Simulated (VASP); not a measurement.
# Bands of CdS along high-symmetry lines, by element

Greenockite (CdS), hexagonal, space group P6₃mc (No. 186); a = 4.150 Å and c = 6.737 Å. Computed with TB-mBJ and spin–orbit coupling in VASP (a plane-wave cutoff of 350 eV and 6 × 6 × 4 k-points). The size of the dots shows how much of each state lies on each element, as shares of the weight projected on atoms.

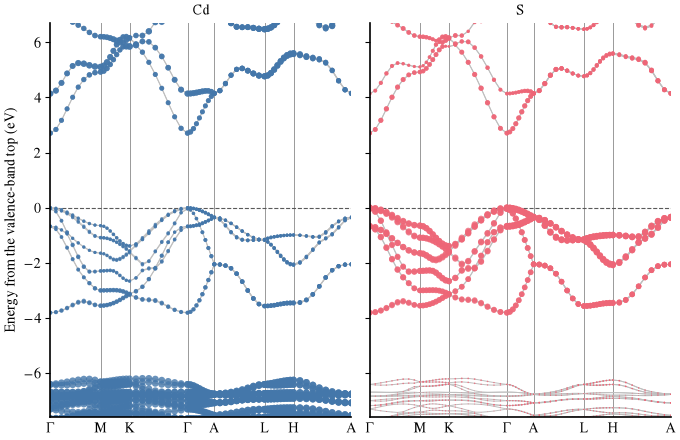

At the valence-band top, at Γ, 80 % of the weight lies on S and 20 % on Cd. At the conduction-band bottom, at Γ, 55 % of the weight lies on Cd and 45 % on S. Both band edges lie at Γ on this path. The gap is 2.70 eV and direct on this path, to within 0.01 eV.

Run time: 8.9 min on 4 MPI ranks of AMD EPYC 7R43 (Zen 3), shared host (VASP, SCF and bands, TB-mBJ, spin-orbit, CdS, 4 atoms, k-mesh 6×6×4, cutoff 350 eV).
